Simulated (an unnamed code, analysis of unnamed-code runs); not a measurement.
**Al_i (6-fold void) (0) in a 54-atom cell of AlN (F-43m)**

How does the lattice of AlN (F-43m) respond to Al_i (6-fold void) at charge 0, and which states lie at the filling edge? The model is a cell of 54 host atoms with 1 Al put in.

Program: the unnamed code. Level of theory: plane-wave PAW DFT, PBE; relaxation and single points of a defect supercell. Results are calculated unless marked as measured.

### 1. Starting point

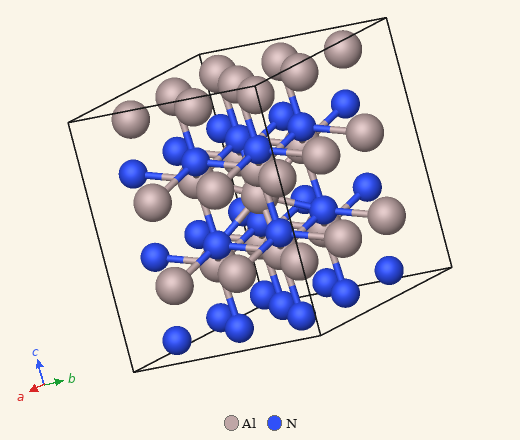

Start, viewed slightly off an axis; aluminium light grey, nitrogen blue. Bonds to atoms that aren't drawn are left out.

The cell holds 55 atoms: 28 Al and 27 N. Its edges and angles: a = 9.339 Å, b = 9.339 Å, c = 9.339 Å, α = 60.0°, β = 60.0°, γ = 60.0°. It derives from AlN (space group F-43m). Nearest the centre at fractional (0.875, 0.208, 0.208): Al55 at 0.00 Å, N2 at 1.83 Å, Al3 at 1.83 Å, Al7 at 1.83 Å, N40 at 1.83 Å, N44 at 1.83 Å, Al45 at 1.83 Å, Al1 at 2.86 Å.

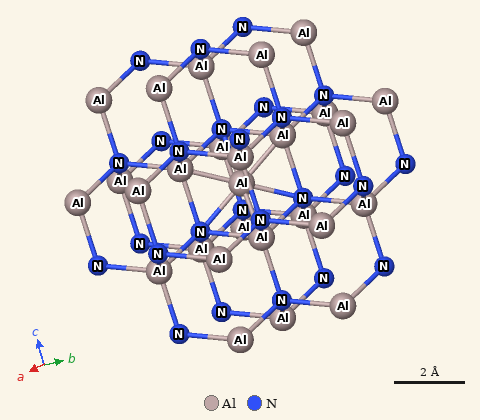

The atoms within 5 Å of the centre.

As a file:

```xyz
55
Lattice="0.0000 6.6037 6.6037 6.6037 0.0000 6.6037 6.6037 6.6037 0.0000" Properties=species:S:1:pos:R:3 pbc="T T T"
Al    0.0000    0.0000    0.0000
N     1.1006    1.1006    1.1006
Al    2.2012    2.2012    0.0000
N     3.3019    3.3019    1.1006
Al    4.4025    4.4025    0.0000
N     5.5031    5.5031    1.1006
Al    2.2012    0.0000    2.2012
N     3.3019    1.1006    3.3019
Al    4.4025    2.2012    2.2012
N     5.5031    3.3019    3.3019
Al    6.6037    4.4025    2.2012
N     7.7044    5.5031    3.3019
Al    4.4025    0.0000    4.4025
N     5.5031    1.1006    5.5031
Al    6.6037    2.2012    4.4025
N     7.7044    3.3019    5.5031
Al    8.8050    4.4025    4.4025
N     9.9056    5.5031    5.5031
Al    0.0000    2.2012    2.2012
N     1.1006    3.3019    3.3019
Al    2.2012    4.4025    2.2012
N     3.3019    5.5031    3.3019
Al    4.4025    6.6037    2.2012
N     5.5031    7.7044    3.3019
Al    2.2012    2.2012    4.4025
N     3.3019    3.3019    5.5031
Al    4.4025    4.4025    4.4025
N     5.5031    5.5031    5.5031
Al    6.6037    6.6037    4.4025
N     7.7044    7.7044    5.5031
Al    4.4025    2.2012    6.6037
N     5.5031    3.3019    7.7044
Al    6.6037    4.4025    6.6037
N     7.7044    5.5031    7.7044
Al    8.8050    6.6037    6.6037
N     9.9056    7.7044    7.7044
Al    0.0000    4.4025    4.4025
N     1.1006    5.5031    5.5031
Al    2.2012    6.6037    4.4025
N     3.3019    7.7044    5.5031
Al    4.4025    8.8050    4.4025
N     5.5031    9.9056    5.5031
Al    2.2012    4.4025    6.6037
N     3.3019    5.5031    7.7044
Al    4.4025    6.6037    6.6037
N     5.5031    7.7044    7.7044
Al    6.6037    8.8050    6.6037
N     7.7044    9.9056    7.7044
Al    4.4025    4.4025    8.8050
N     5.5031    5.5031    9.9056
Al    6.6037    6.6037    8.8050
N     7.7044    7.7044    9.9056
Al    8.8050    8.8050    8.8050
N     9.9056    9.9056    9.9056
Al    2.7516    7.1541    7.1541
```

The host's dielectric constants go in as inputs: 4.64 for the electrons alone, 8.51 with the ions, computed on the host (DFPT, PBEsol, on the r2SCAN cell), and a cell off the functional's own equilibrium shifts the ionic part.

The cell's shortest repeat is 9.3 Å.

The total moment is held at 1 μB.

### 2. Relaxation, PBE

Each atom starts 0.05 Å or so off its site in a random direction: a symmetric start keeps its symmetry, and would miss off-centre moves and Jahn–Teller distortions. Forces are taken at the zone centre alone. The electron count is odd, so at least one spin is unpaired; this run locks the moment at 1 μB.

The input, q0_M1.relax_smeared/input.yaml:

```yaml
crystal:
  lattice:
    - [0.0, 2.20124979, 2.20124979]
    - [2.20124979, 0.0, 2.20124979]
    - [2.20124979, 2.20124979, 0.0]
  atoms:
    - { symbol: Al, position: [0.0, 0.0, 0.0] }
    - { symbol: "N", position: [0.25, 0.25, 0.25] }
  supercell: [3, 3, 3]
  defects:
    - { interstitial: { symbol: Al, position: [0.875, 0.208333, 0.208333] } }
basis:
  ecutwfc: 420
  xc_grid: 2
hamiltonian:
  xc: pbe
  pseudopotentials: { kind: paw, paw: { folder: soft_1 } }
kpoints:
  mp_grid: { grid: [1, 1, 1] }
magnetization:
  spin_polarized: true
  initial_magnetization: 1
  spin_locking: { lock_magnetization: hard }
scf:
  occupations: { method: fermi_dirac, width: 0.01 }
  max_iter: 60
output:
  forces: true
  charged_corrections: { epsilon: 4.64, static_epsilon: 8.51 }
relax:
  f_tol: 0.01
  max_steps: 80
  random_displacement: { amplitude: 0.05, seed: 7005 }
checkpoint:
  write: "../q0_M1.relax_smeared.run"
  compress: false
  write_wavefunctions: true
  write_every: 100000
```

On the command line:

```sh
$ dft run input.yaml --threads 4 --pin off --max-ram 7536MiB --backend cpu --events-out ev --progress --plain --runs-dir out
```

Numbers of over 12 decimals in the logs are rounded to 6 here.

What it wrote:

```text
[... repeated set-up lines and file paths are left out, and long positions are rounded to six places ...]
Engine: dft, x86_64-unknown-linux-gnu
Pseudopotentials: kind: paw
Pseudopotential: Al, paw, valence charge 3, recommended cutoff 420 eV (normal), soft_1/Al.paw
Pseudopotential: N, paw, valence charge 5, recommended cutoff 420 eV (normal), soft_1/N.paw
Functional definition: PBE
  parameter kappa = 0.804
  parameter beta = 0.066725
  exchange = pbe_x(kappa = kappa, mu = beta*pi^2/3)
  correlation = pbe_c(beta = beta)
Crystal: 55 atoms, lattice volume = 575.972 Å³
Basis set: ecut = 420 eV, 11191 PW (Γ), exchange–correlation on 128×128×128 points (8 copies of the dense FFT grid, shifted against one another)
Bands: 165, of which v1, the nominal top of the filled ones, is band 110 counted from 1 (109 counted from 0)
Symmetry: 1 space group operations
k-points: 1
Non-local potential: Al, projectors of the file, l = 0: 2, l = 1: 2, l = 2: 1
Non-local potential: N, projectors of the file, l = 0: 2, l = 1: 2, l = 2: 1
PAW form: soft (Blöchl's): semilocal exchange-correlation on the pseudo side does not see the compensation charge
PAW one-centre angular grid: Al, 110 points (default); XC on 64 Gauss nodes
PAW one-centre angular grid: N, 110 points (default); XC on 64 Gauss nodes
Initial density: superposition of atomic densities (chi_scale 0.1, normalization cell, long waves kept (reshape's long-wave potential 0.13 eV rms))
Starting moments: Σ|m| = 1 μB on 55 of 55 sites
Initial wavefunctions: pseudopotential atomic-orbital guess
Functional: x = pbe(κ = 0.804, μ = 0.219515), c = pbe(β = 0.066725)
SCF iter   1: F=—  HF=-25507.851958 eV  |F-HF|=—  |Δ(HF+E_count)|=         —  Δρ=6.89e-2 (↑6.84e-2 ↓6.89e-2)  dr2=1.37e2  dr2_m=2.46e-2  M=1.000 μB ∫|m|=1.002 μB  β_m=0.30  ethr=3.10e-3  ⟨swp⟩=6.0  Hψ=1520  notcnv=0  defer=54
preconditioner: auto → Resta (q_TF=auto, 2.322 Å⁻¹)  ε∞=3.7  [insulator: Δε(μ)=0.502 eV  Ē_g=13.954 eV  σ=0.010 eV  W_gap=1.00  n_scr=112 (ndim 8)  ℏωp=22.9 eV  f_vac=0.000  D(μ)=0.00/eV (n_scr^D=0)  ε∞_Penn≈3.7]
spin=Collinear: Resta preconditioning applied to the charge; magnetization (m = ρ↑ − ρ↓) channel mixes plain (no charge-response kernel on spin).
SCF iter   2: F=—  HF=-25476.158602 eV  |F-HF|=—  |Δ(HF+E_count)|=    3.17e1  Δρ=3.36e-2 (↑3.30e-2 ↓3.36e-2)  dr2=3.40e1  dr2_m=1.07e-2  M=1.000 μB ∫|m|=1.012 μB  β_m=0.43  ethr=3.10e-3  ⟨swp⟩=3.0  Hψ=620  notcnv=0  defer=100
SCF iter   3: F=—  HF=-25466.659699 eV  |F-HF|=—  |Δ(HF+E_count)|=    9.50e0  Δρ=1.38e-2 (↑1.36e-2 ↓1.38e-2)  dr2=2.59e0  dr2_m=2.25e-3  M=1.000 μB ∫|m|=1.060 μB  β_m=0.66  ethr=3.10e-3  ⟨swp⟩=3.5  Hψ=546  notcnv=0  defer=100
SCF iter   4: F=—  HF=-25466.341498 eV  |F-HF|=—  |Δ(HF+E_count)|=   3.18e-1  Δρ=2.37e-3 (↑2.37e-3 ↓2.36e-3)  dr2=9.36e-2  dr2_m=2.80e-4  M=1.000 μB ∫|m|=1.104 μB  β_m=0.68  ethr=1.18e-3  ⟨swp⟩=2.0  Hψ=317  notcnv=0  defer=100
SCF iter   5: F=—  HF=-25466.359218 eV  |F-HF|=—  |Δ(HF+E_count)|=   1.77e-2  Δρ=5.84e-4 (↑5.84e-4 ↓5.79e-4)  dr2=6.09e-3  dr2_m=4.49e-5  M=1.000 μB ∫|m|=1.119 μB  β_m=0.78  ethr=4.27e-5  ⟨swp⟩=3.0  Hψ=412  notcnv=0  defer=100
SCF iter   6: F=—  HF=-25466.362992 eV  |F-HF|=—  |Δ(HF+E_count)|=   3.77e-3  Δρ=3.20e-4 (↑3.20e-4 ↓3.16e-4)  dr2=2.14e-3  dr2_m=7.14e-6  M=1.000 μB ∫|m|=1.123 μB  β_m=0.73  ethr=2.78e-6  ⟨swp⟩=2.0  Hψ=534  notcnv=0  defer=100
SCF iter   7: F=—  HF=-25466.363572 eV  |F-HF|=—  |Δ(HF+E_count)|=   5.81e-4  Δρ=6.59e-5 (↑6.59e-5 ↓6.28e-5)  dr2=7.72e-5  dr2_m=9.03e-7  M=1.000 μB ∫|m|=1.125 μB  β_m=0.86  ethr=9.78e-7  ⟨swp⟩=2.0  Hψ=465  notcnv=0  defer=100
SCF iter   8: F=—  HF=-25466.363585 eV  |F-HF|=—  |Δ(HF+E_count)|=   1.23e-5  Δρ=2.49e-5 (↑2.49e-5 ↓2.25e-5)  dr2=1.36e-5  dr2_m=1.61e-7  M=1.000 μB ∫|m|=1.126 μB  β_m=0.84  ethr=3.53e-8  ⟨swp⟩=2.0  Hψ=431  notcnv=0  defer=100
SCF iter   9: F=—  HF=-25466.363585 eV  |F-HF|=—  |Δ(HF+E_count)|=   9.20e-8  Δρ=1.31e-5 (↑1.31e-5 ↓1.29e-5)  dr2=3.71e-6  dr2_m=2.73e-8  M=1.000 μB ∫|m|=1.126 μB  β_m=0.70  ethr=1.14e-9  ⟨swp⟩=4.0  Hψ=779  notcnv=0
SCF iter  10: F=—  HF=-25466.363584 eV  |F-HF|=—  |Δ(HF+E_count)|=   7.69e-7  Δρ=2.91e-6 (↑2.91e-6 ↓2.62e-6)  dr2=8.69e-8  dr2_m=1.41e-8  M=1.000 μB ∫|m|=1.126 μB  β_m=0.85  ethr=1.14e-9  ⟨swp⟩=3.0  Hψ=776  notcnv=0
SCF iter  11: F=-25466.363584 eV  HF=-25466.363584 eV  |F-HF|=2.88e-9  |Δ(HF+E_count)|=   8.89e-8  Δρ=1.25e-6 (↑1.25e-6 ↓1.15e-6)  dr2=1.94e-8  dr2_m=3.41e-9  M=1.000 μB ∫|m|=1.126 μB  ethr=3.97e-11  ⟨swp⟩=3.0  Hψ=559  notcnv=0
SCF 1 converged in 11 iterations: F = -25466.363584 eV  dr2 = 1.94e-8
  greatest PAW one-centre occupation: 0.816 electrons in one spin orbital (limit 2), on the N atom at site 43 (counted from 0), in its partial waves of l = 0
relax step   1: F+E_penalty+E_count = -25466.36358401 eV  Δ(F+E_penalty+E_count) = +0.000e0 eV  max|allowed force component| = 1.594e1 eV/Å  Δτ_max = 0.0000 Å  (11 SCF iters, dr2 threshold 2.50e-6 eV, accepted)
[... the SCF cycles and remarks between the steps are left out from here to the last step ...]
relax step   2: F+E_penalty+E_count = -25473.14157049 eV  Δ(F+E_penalty+E_count) = -6.778e0 eV  max|allowed force component| = 7.162e0 eV/Å  Δτ_max = 0.1982 Å  (8 SCF iters, dr2 threshold 1.00e-4 eV, accepted)
relax step   3: F+E_penalty+E_count = -25475.69656029 eV  Δ(F+E_penalty+E_count) = -2.555e0 eV  max|allowed force component| = 1.348e0 eV/Å  Δτ_max = 0.2000 Å  (7 SCF iters, dr2 threshold 1.00e-4 eV, accepted)
relax step   4: F+E_penalty+E_count = -25476.24651947 eV  Δ(F+E_penalty+E_count) = -5.500e-1 eV  max|allowed force component| = 9.865e-1 eV/Å  Δτ_max = 0.2000 Å  (7 SCF iters, dr2 threshold 1.00e-4 eV, accepted)
relax step   5: F+E_penalty+E_count = -25476.64865110 eV  Δ(F+E_penalty+E_count) = -4.021e-1 eV  max|allowed force component| = 5.425e-1 eV/Å  Δτ_max = 0.1900 Å  (7 SCF iters, dr2 threshold 6.08e-5 eV, accepted)
relax step   6: F+E_penalty+E_count = -25477.02944412 eV  Δ(F+E_penalty+E_count) = -3.808e-1 eV  max|allowed force component| = 3.807e-1 eV/Å  Δτ_max = 0.2000 Å  (8 SCF iters, dr2 threshold 8.90e-5 eV, accepted)
relax step   7: F+E_penalty+E_count = -25477.18634248 eV  Δ(F+E_penalty+E_count) = -1.569e-1 eV  max|allowed force component| = 8.503e-1 eV/Å  Δτ_max = 0.1377 Å  (8 SCF iters, dr2 threshold 4.38e-5 eV, accepted)
relax step   8: F+E_penalty+E_count = -25477.21837180 eV  Δ(F+E_penalty+E_count) = -3.203e-2 eV  max|allowed force component| = 6.188e-1 eV/Å  Δτ_max = 0.1243 Å  (13 SCF iters, dr2 threshold 1.00e-4 eV, accepted)
[...]
relax step  14: F+E_penalty+E_count = -25477.14666080 eV  Δ(F+E_penalty+E_count) = +2.677e-1 eV  max|allowed force component| = 1.522e0 eV/Å  Δτ_max = 0.1901 Å  (10 SCF iters, dr2 threshold 5.24e-5 eV, rejected (line search))
relax step  15: F+E_penalty+E_count = -25477.46128927 eV  Δ(F+E_penalty+E_count) = -4.692e-2 eV  max|allowed force component| = 2.943e-1 eV/Å  Δτ_max = 0.0920 Å  (14 SCF iters, accepted)
relax step  16: F+E_penalty+E_count = -25477.48317685 eV  Δ(F+E_penalty+E_count) = -2.189e-2 eV  max|allowed force component| = 2.293e-1 eV/Å  Δτ_max = 0.0456 Å  (8 SCF iters, dr2 threshold 8.16e-5 eV, accepted)
relax step  17: F+E_penalty+E_count = -25477.54712482 eV  Δ(F+E_penalty+E_count) = -6.395e-2 eV  max|allowed force component| = 6.981e-1 eV/Å  Δτ_max = 0.1447 Å  (8 SCF iters, dr2 threshold 3.19e-5 eV, accepted)
relax step  18: F+E_penalty+E_count = -25477.45127880 eV  Δ(F+E_penalty+E_count) = +9.585e-2 eV  max|allowed force component| = 1.093e0 eV/Å  Δτ_max = 0.1642 Å  (6 SCF iters, dr2 threshold 1.00e-4 eV, rejected (line search))
relax step  19: F+E_penalty+E_count = -25477.60418347 eV  Δ(F+E_penalty+E_count) = -5.706e-2 eV  max|allowed force component| = 3.889e-1 eV/Å  Δτ_max = 0.0538 Å  (9 SCF iters, accepted)
relax step  20: F+E_penalty+E_count = -25477.65494519 eV  Δ(F+E_penalty+E_count) = -5.076e-2 eV  max|allowed force component| = 3.537e-1 eV/Å  Δτ_max = 0.1000 Å  (6 SCF iters, dr2 threshold 4.69e-5 eV, accepted)
relax step  21: F+E_penalty+E_count = -25477.51319985 eV  Δ(F+E_penalty+E_count) = +1.417e-1 eV  max|allowed force component| = 7.291e-1 eV/Å  Δτ_max = 0.1500 Å  (6 SCF iters, dr2 threshold 3.88e-5 eV, rejected (line search))
relax step  22: F+E_penalty+E_count = -25477.68460564 eV  Δ(F+E_penalty+E_count) = -2.966e-2 eV  max|allowed force component| = 8.826e-2 eV/Å  Δτ_max = 0.0538 Å  (9 SCF iters, accepted)
relax step  23: F+E_penalty+E_count = -25477.68238493 eV  Δ(F+E_penalty+E_count) = +2.221e-3 eV  max|allowed force component| = 7.719e-2 eV/Å  Δτ_max = 0.0458 Å  (7 SCF iters, dr2 threshold 4.87e-7 eV, rejected (line search))
relax step  24: F+E_penalty+E_count = -25477.68710563 eV  Δ(F+E_penalty+E_count) = -2.500e-3 eV  max|allowed force component| = 1.794e-2 eV/Å  Δτ_max = 0.0223 Å  (7 SCF iters, accepted)
relax step  25: F+E_penalty+E_count = -25477.68722109 eV  Δ(F+E_penalty+E_count) = -1.155e-4 eV  max|allowed force component| = 1.037e-2 eV/Å  Δτ_max = 0.0065 Å  (7 SCF iters, accepted)
SCF iter   1: F=—  HF=-25477.686790 eV  |F-HF|=—  |Δ(HF+E_count)|=         —  Δρ=4.62e-5 (↑4.62e-5 ↓4.37e-5)  dr2=7.15e-5  dr2_m=5.37e-7  M=1.000 μB ∫|m|=1.111 μB  β_m=0.30  ethr=2.13e-7  ⟨swp⟩=4.0  Hψ=768  notcnv=0  defer=98
SCF iter   2: F=—  HF=-25477.687291 eV  |F-HF|=—  |Δ(HF+E_count)|=   5.01e-4  Δρ=3.04e-5 (↑3.04e-5 ↓2.78e-5)  dr2=2.78e-5  dr2_m=3.34e-7  M=1.000 μB ∫|m|=1.110 μB  β_m=0.54  ethr=3.27e-8  ⟨swp⟩=1.0  Hψ=380  notcnv=0  defer=98
SCF iter   3: F=—  HF=-25477.687286 eV  |F-HF|=—  |Δ(HF+E_count)|=   5.89e-6  Δρ=9.45e-6 (↑9.45e-6 ↓7.24e-6)  dr2=1.65e-6  dr2_m=5.73e-8  M=1.000 μB ∫|m|=1.110 μB  β_m=0.60  ethr=1.27e-8  ⟨swp⟩=2.0  Hψ=397  notcnv=0  defer=98
SCF iter   4: F=—  HF=-25477.687286 eV  |F-HF|=—  |Δ(HF+E_count)|=   7.81e-8  Δρ=3.56e-6 (↑3.56e-6 ↓2.49e-6)  dr2=2.66e-7  dr2_m=8.77e-9  M=1.000 μB ∫|m|=1.110 μB  β_m=0.74  ethr=7.55e-10  ⟨swp⟩=2.0  Hψ=397  notcnv=0  defer=98
iter 5 did not close the SCF: its close was put off for a magnetic moment that had not settled (scf_convergence_deferred on its scf_iter line)
SCF iter   5: F=-25477.687286 eV  HF=-25477.687286 eV  |F-HF|=9.50e-9  |Δ(HF+E_count)|=  5.49e-10  Δρ=8.85e-7 (↑8.85e-7 ↓8.58e-7)  dr2=1.76e-8  dr2_m=2.87e-10  M=1.000 μB ∫|m|=1.110 μB  β_m=0.74  ethr=4.57e-11  ⟨swp⟩=3.0  Hψ=776  notcnv=0
SCF iter   6: F=-25477.687286 eV  HF=-25477.687286 eV  |F-HF|=2.06e-9  |Δ(HF+E_count)|=   1.06e-9  Δρ=4.31e-7 (↑4.04e-7 ↓4.31e-7)  dr2=3.79e-9  dr2_m=5.19e-11  M=1.000 μB ∫|m|=1.110 μB  ethr=8.03e-12  ⟨swp⟩=1.0  Hψ=789  notcnv=0
SCF 26 converged in 6 iterations: F = -25477.687286 eV  dr2 = 3.79e-9
relax step  26: F+E_penalty+E_count = -25477.68728551 eV  Δ(F+E_penalty+E_count) = -6.442e-5 eV  max|allowed force component| = 4.188e-3 eV/Å  Δτ_max = 0.0016 Å  (6 SCF iters, accepted)
NSCF: frozen V_eff on 1 k-points
the band table was solved once a step of the walk had ended and its energy, with any forces and stress, was formed, with the checks that follow a solve (1735 applications of the Hamiltonian). They found nothing against the state; [...]
SCF converged after 6 iterations
Stability checked in part: among states of this total moment the steps that led to this state did not find it unstable. No probe was made; neither looks for a lower state of another moment (fixed_total_moment; see scf.lower_state_search)
Magnetization: 1.0000 μB (110.0000 up, 109.0000 down)
Absolute magnetization: 1.1121 μB (∫|ρ↑−ρ↓|, with the PAW one-centre terms)
Spin contamination: 0.0018 ħ² per cell (⟨S²⟩ above its minimum at these occupations)
Per-site moments (μB) at R_I (Å): [(0.00319156, 0.751208), (0.014451, 0.765225), (0.00204107, 0.750814), [... 52 left out ...]
Free energy (F): -25477.687286 eV
Harris-Foulkes:  -25477.687286 eV  (|F-HF|=2.06e-9)
Internal energy: -25477.687286 eV  (E = F + TS)
E sigma→0 (E₀):  -25477.687286 eV
Fermi energy:    10.802933 (↑ 10.940550, ↓ 10.470403) eV
--- Per-component energies (eV) ---
  E_band       = 449.613445
  E_kinetic    = 4281.271220
  E_local      = -5730.538193  (includes V_loc(G=0)·N_el)
  E_nonlocal   = 1214.089051
  E_hartree    = 2132.723860
  E_xc         = -2717.415178
  E_vxc        = -2924.840090  (∫ρ·V_xc dr)
  E_paw        = -16613.526265  (= ΣΔE_a)
  E_vpaw       = -655.839661  (= ΣTr[D̂ρ^β])
  E_aug_tail   = 0.023635  (compensation charges beyond the density's cutoff)
  E_ewald      = -8044.315415
  E_smearing   = -0.000000  (= −TS)
  E_closure    = 0.000000  (closes the sum)
  Σ components = -25477.687286   (vs F -25477.687286, Δ=0.00e0)
--- Forces (eV/Å), atoms counted from 1 ---
  atom   1  Al    -0.00285887     0.00368336     0.00132728
  atom   2  N      0.00133901     0.00138662     0.00142518
  atom   3  Al    -0.00036165    -0.00175740     0.00007525
  [... 3 atoms left out ...]
  atom   7  Al     0.00079093     0.00179272    -0.00047572
  [... 30 atoms left out ...]
  atom  38  N     -0.00192383    -0.00354065    -0.00196957
  atom  39  Al     0.00083131     0.00083195    -0.00127218
  atom  40  N      0.00006943     0.00041328    -0.00059193
  [... 3 atoms left out ...]
  atom  44  N      0.00034011    -0.00322862     0.00231898
  atom  45  Al     0.00187256     0.00199475    -0.00317873
  [... 9 atoms left out ...]
  atom  55  Al    -0.00034385     0.00044901     0.00016813
  max |Σ_I F_I| component: 1.21e-5 eV/Å
--- Band table (eV) ---
  k-point 0 ↑: bands = ["-8.3177", "-7.3071", "-6.9758", "-6.9665", [... 157 left out ...] "17.8411", "17.8795", "17.9973", "18.0266"]
  k-point 0 ↓: bands = ["-8.2881", "-7.2877", "-6.9487", "-6.9428", [... 157 left out ...] "17.8776", "17.9307", "18.0600", "18.0727"]
--- Relaxed structure (26 steps of the walk, 22 accepted, 0 SCFs on fresh bases) ---
  F+E_penalty+E_count = -25477.68728551 eV   max|allowed force component| = 4.188e-3 eV/Å
  atoms:
    - { symbol: Al, position: [0.017482, -0.012155, -0.016269] }
    - { symbol: N, position: [0.068949, 0.085726, 0.092679] }
    - { symbol: Al, position: [0.019141, -0.012904, 0.357032] }
    [... 3 atoms left out ...]
    - { symbol: Al, position: [0.013320, 0.346417, -0.008724] }
    [... 30 atoms left out ...]
    - { symbol: N, position: [0.762693, 0.096235, 0.076239] }
    - { symbol: Al, position: [0.636190, -0.030808, 0.315844] }
    - { symbol: N, position: [0.764834, 0.097970, 0.416528] }
    [... 3 atoms left out ...]
    - { symbol: N, position: [0.752870, 0.402044, 0.092896] }
    - { symbol: Al, position: [0.654367, 0.352531, 0.356359] }
    [... 9 atoms left out ...]
    - { symbol: Al, position: [0.825947, 0.159136, 0.184318] }
```

Elapsed: 65 s, on 4 threads of Intel Xeon 6975P-C (Granite Rapids), shared host; peak memory 0.95 GiB; 3.9 min of CPU time.

(Part 1 of 2 ends here.)

[Logs are printed without paths, hosts, clocks, repeated set-up lines and the standing remarks that a program may print on its own settings, such as how far it seeks lower states.]

[Hosts, paths, dates, database ids (printed as entryN), source tags and the programs' standing remarks are cut or masked in the printed files.]

[A defect's name tells the site on which it was built; relaxed atoms can leave that site.]

[For some hosts the program warned that the k-mesh of the response run may be too coarse for force constants and the static dielectric constant; such warnings are not shown here.]
